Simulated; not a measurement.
# Charge state +1 of Li_i (void) in MgF2 (P4_2/mnm), part 2 of 2

Wanted: the geometry of Li_i (void) at charge +1 in MgF2 (P4_2/mnm), and the states that it brings. We take a cell of 72 host atoms with 1 Li put in.

Plane-wave PAW DFT, PBEsol; relaxation and single points of a defect supercell at fixed charge in a uniform background.

So far: The structure; Geometry, PBEsol.

### Step 3. Single point

Level of this step: plane-wave PAW DFT, PBEsol; single point of a charged defect supercell on the structure relaxed with PBEsol; PAW set soft_1.

The relaxed structure is kept and the sampling changed to a 2×2×2 shifted mesh. This run also reports how far each state near the gap is spread.

The sampling is now a 2×2×2 shifted mesh.

qp1.point/input.yaml reads:

```yaml
crystal:
  checkpoint: "../qp1.relax.run"
  host: checkpoint
total_charge: 1
basis:
  ecutwfc: 420
  xc_grid: 2
hamiltonian:
  xc: pbesol
  pseudopotentials: { kind: paw, paw: { folder: soft_1 }, xc_functional: pbe }
kpoints:
  mp_grid: { grid: [2, 2, 2], shift: [0.5, 0.5, 0.5] }
scf:
  occupations: { method: fermi_dirac, width: 0.01 }
  max_iter: 100
output:
  forces: true
  eigenvalues: true
  charged_corrections:
    epsilon: [2.03, 2.03, 2.06]
    static_epsilon: [5.73, 5.73, 4.84]
    defect_position: [0.0, 0.25, 0.25]
  eigenstates: { localisation: true }
  populations: true
  band_densities: [{ bands: [v1, v1] }, { bands: [c1, c1] }]
  write_density: true
  write_potential: true
  volumetric_format: npy
  elf: true
checkpoint:
  read: "../qp1.relax.run"
  write: "../qp1.point.run"
  compress: false
  write_wavefunctions: false
  write_every: 100000
```

Run with:

```
> dft run input.yaml --threads 4 --pin off --max-ram 7536MiB --backend cpu --events-out ev --progress --plain --runs-dir out
```

Numbers of over 12 decimals in the logs are rounded to 6 here.

The log of the run:

```text
[...]
crystal.checkpoint: the structure is that of <dir>, a `relax` run, at its step 10: its result, under pbesol at a charge of 1 e; 73 atoms read, 0 with a starting moment; crystal.structure_sha256 for this input is
[...]
Crystal: 73 atoms, lattice volume = 791.292 Å³
Basis set: ecut = 420 eV, 15483 PW (Γ), exchange–correlation on 128×128×128 points (8 copies of the dense FFT grid, shifted against one another)
Bands: 362, of which v1, the nominal top of the filled ones, is band 289 counted from 1 (288 counted from 0)
Symmetry: 1 space group operations
[...]
k-points: 4 of 8 (time reversal used)
[...]
Stability of the state it starts from, as read at its close in the unpolarized treatment: not read negative (Ritz values of 1 − χ₀K, real part plus size of imaginary part, from 1.0 to 1.2, by its mixing steps under no symmetry)
[...]
iter 1 solved again at ethr=3.91e-8 eV; its pass at ethr=3.10e-3 eV (dr2=2.26e-4 eV) is discarded
[...]
SCF iter   3: F=-84641.522673 eV  HF=-84641.522673 eV  |F-HF|=6.26e-9  |Δ(HF+E_count)|=   5.00e-7  Δρ=2.16e-6  dr2=1.74e-8  ethr=1.73e-11  ⟨swp⟩=11.0  Hψ=9267  notcnv=0
SCF 1 converged in 3 iterations: F = -84641.522673 eV  dr2 = 1.74e-8
[...]
SCF converged after 3 iterations
Free energy (F): -84641.522673 eV
[...]
Internal energy: -84641.522673 eV  (E = F + TS)
E sigma→0 (E₀):  -84641.522673 eV
Fermi energy:    5.986206 eV
[...]
--- Forces (eV/Å), atoms counted from 1 ---
  atom   1  Mg    -0.00465242     0.00086691     0.00705373
  atom   2  Mg    -0.00047697     0.00140720    -0.00062362
  [... 3 atoms left out ...]
  atom   6  F      0.01010603     0.01359656    -0.00401329
  [... 4 atoms left out ...]
  atom  11  F     -0.00072208    -0.00051785     0.00211062
  atom  12  F      0.00083094     0.00480940     0.00806531
  [... 13 atoms left out ...]
  atom  26  Mg    -0.00122829    -0.00624405    -0.00434922
  [... 10 atoms left out ...]
  atom  37  Mg     0.00486549    -0.00005625     0.00810912
  [... 2 atoms left out ...]
  atom  40  F     -0.00746116    -0.01454223    -0.00588768
  [... 4 atoms left out ...]
  atom  45  F      0.00044825     0.00132309     0.00297127
  atom  46  F      0.00046860    -0.00588914     0.00911131
  [... 26 atoms left out ...]
  atom  73  Li    -0.00200928     0.00065378    -0.00537489
  max |Σ_I F_I| component: 8.41e-6 eV/Å
[...]
F Makov-Payne    = n/a  (the rows are of the electrons' constant alone; dft place-levels tells what screens the charge)
[...]
--- Band table (eV) ---
[...]
[... further k-points left out ...]
--- Löwdin populations: 73 sites ---
  site symbol       q [e]
     0     Mg      8.3409
     1     Mg      8.3410
  [... 3 atoms left out ...]
     5      F      7.7578
  [... 4 atoms left out ...]
    10      F      7.7577
    11      F      7.7578
  [... 13 atoms left out ...]
    25     Mg      8.3428
  [... 10 atoms left out ...]
    36     Mg      8.3409
  [... 2 atoms left out ...]
    39      F      7.7578
  [... 4 atoms left out ...]
    44      F      7.7577
    45      F      7.7578
  [... 26 atoms left out ...]
    72     Li      2.2506
  spilling = 0.004313 (of n_electrons = 578.000000)
--- Band densities, each state counted as filled ---
  window                                       electrons  max residual (eV)  cut levels
  bands: [v1, v1]                               2.000000            8.6e-10           0
  bands: [c1, c1]                               2.000000             2.6e-4           0
```

Run time: 83 s. Hardware: 4 threads of Arm Neoverse V1, shared host; peak memory 4.9 GiB.

The column dr2 measures how far the density is from self-consistency, as an energy; F and HF (Harris–Foulkes) agree once it is small.

Under PBEsol at a 2×2×2 shifted mesh the largest force component on this structure is 0.01 eV/Å.

States next to the filling edge at the first k-point, on the run's own zero (eigenstates.tsv). The participation number counts the atoms that a state is spread over, of 73; bands count from 0.

| spin | band | energy (eV) | occupation | participation | largest share on | share |
| --- | --- | --- | --- | --- | --- | --- |
| both | 283 | 1.920 | 2.00 | 25.6 | F16 | 0.09 |
| both | 284 | 1.954 | 2.00 | 33.6 | F59 | 0.05 |
| both | 285 | 2.011 | 2.00 | 25.7 | F22 | 0.08 |
| both | 286 | 2.017 | 2.00 | 22.8 | F34 | 0.09 |
| both | 287 | 2.050 | 2.00 | 27.3 | F70 | 0.06 |
| both | 288 | 2.225 | 2.00 | 32.1 | F72 | 0.06 |
| both | 289 | 9.746 | 0.00 | 71.1 | F29 | 0.02 |
| both | 290 | 10.949 | 0.00 | 60.0 | F46 | 0.03 |
| both | 291 | 10.983 | 0.00 | 61.5 | F30 | 0.03 |
| both | 292 | 11.060 | 0.00 | 66.5 | F12 | 0.02 |
| both | 293 | 11.962 | 0.00 | 68.7 | F65 | 0.02 |

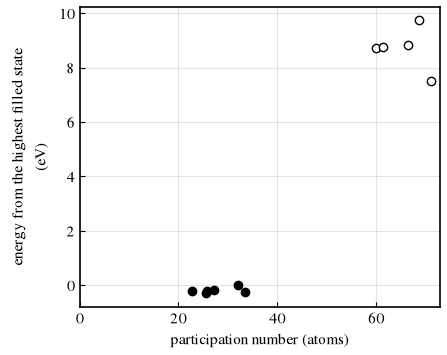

States next to the filling edge at the first k-point: energy against spread. Filled marks are occupied, open marks empty.

Under PBEsol at the first k-point of a 2×2×2 shifted mesh, the highest filled state is spread over 32 of 73 atoms, and the lowest empty one, 7.52 eV above it, is spread over 71 of 73 atoms.

Valence electrons by atom (Löwdin), nearest atoms first, with the excess over far atoms of the same element, which can also hold differences between inequivalent host sites (the log counts sites from 0):

| atom | distance from the centre (Å) | electrons | excess |
| --- | --- | --- | --- |
| Li73 | 0.77 | 2.251 | - |
| F40 | 1.64 | 7.758 | -0.017 |
| F6 | 1.64 | 7.758 | -0.017 |
| F45 | 1.94 | 7.758 | -0.017 |
| F11 | 1.96 | 7.758 | -0.017 |
| Mg37 | 2.52 | 8.341 | -0.001 |
| Mg1 | 2.54 | 8.341 | -0.001 |
| F46 | 2.63 | 7.758 | -0.017 |

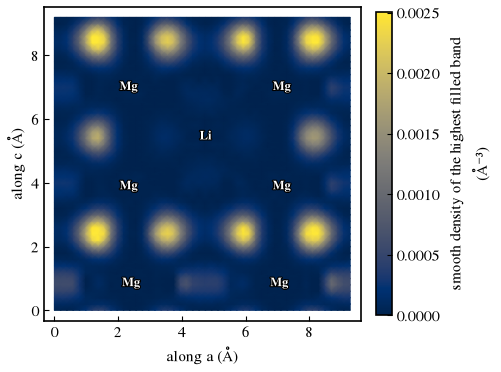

Smooth density of the highest filled band in the ac plane at fractional y = 0.250, through the centre, with atoms of Mg and Li within 0.45 Å of it.

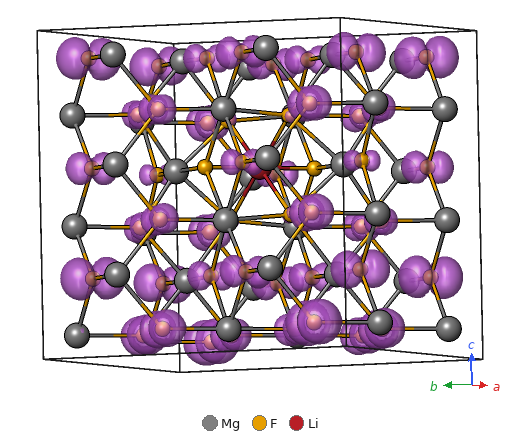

Surface of smooth density of the highest filled band = 0.012 Å⁻³, which holds about 70 % of the integral of its size.

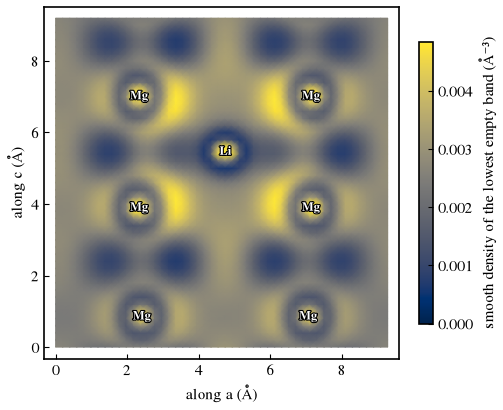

Smooth density of the lowest empty band in the ac plane at fractional y = 0.250, through the centre, with atoms of Mg and Li within 0.45 Å of it.

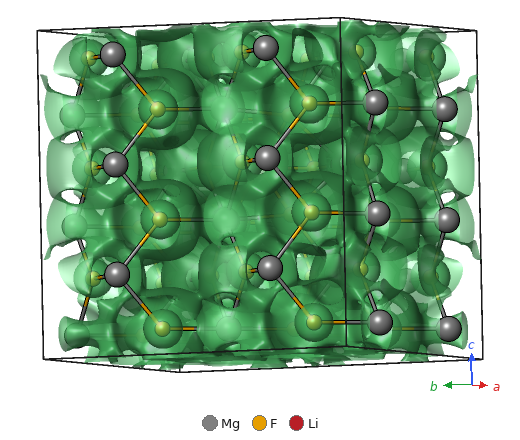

Surface of smooth density of the lowest empty band = 0.0024 Å⁻³, which holds about 70 % of the integral of its size.

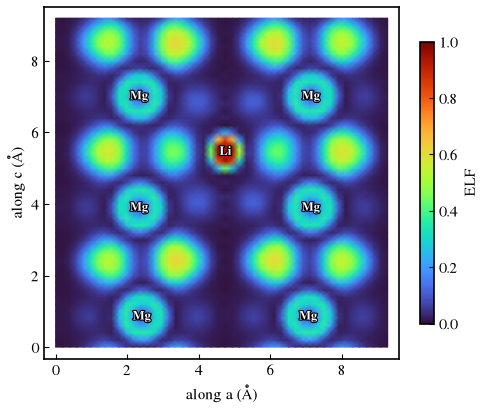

ELF in the ac plane at fractional y = 0.250, through the centre, with atoms of Mg and Li within 0.45 Å of it. It is the smooth field of the valence electrons, not physical close to the nuclei.

From the caveats of place-levels on the PBEsol run of this state at a 2×2×2 shifted mesh, each cut to its opening words:

- charge +1: it parts from the run at its places by a charge that spreads by about 4 Å along one vector (1.6 Å or more is wide), by its potential at epsilon [2.03, 2.03, [...]
- charge +1: its displacements don't fall off away from the defect: farther atoms stand 0.033 Å off the host's places

### Step 4. Outcome

| Quantity | Value |
| --- | --- |
| charge | +1 |
| total moment | none, the run has no spin polarisation |
| energy gained in the first finished relaxation of this state as set up | 1.99 eV, from the start as set up |
| largest displacement from the places given at the start | 0.76 Å |
| neighbours of Li73 | F 1.79, F 1.79, F 2.06, F 2.06, F 2.06, F 2.06 Å |
| highest filled state at the first k-point | spread over 32 of 73 atoms |
| lowest empty state at the first k-point | 7.52 eV above it, spread over 71 of 73 atoms |

In words: At charge +1 the cell relaxes by 1.99 eV from its start (a figure that depends in part on that start) in its first finished relaxation; after the last one (PBEsol) atoms stand up to 0.76 Å from the places given at the start; at the first k-point the highest filled state is spread over 32 of 73 atoms and the lowest empty one lies 7.52 eV above it. place-levels (PBEsol) holds charge +1 at 0 μB, and puts (+1/0) at 6.93 eV (with band filling) above the valence top, with a gap of 6.89 eV. The energy fell by 1.990 eV from the randomly displaced start; against the sites as typed, Li73 ends farthest off, by 0.76 Å, once the mean shift is taken out. Li73 ends 0.77 Å from where it was put, so the defect's name tells the start alone. Against a neutral run at the same places, place-levels reads the difference in charge as wide (3.97 Å where it is widest against the cell, wide from 1.61 Å); the carrier so read can be that of either run. Limits: PBEsol makes the gap too small and tends to spread out bound carriers.

[Logs are printed without paths, hosts, clocks, repeated set-up lines and the standing remarks that a program may print on its own settings, such as how far it seeks lower states.]

[Hosts, paths, dates, database ids (printed as entryN), source tags and the programs' standing remarks are cut or masked in the printed files.]

[A defect's name tells the site on which it was built; relaxed atoms can leave that site.]

[For some hosts the program warned that the k-mesh of the response run may be too coarse for force constants and the static dielectric constant; such warnings are not shown here.]
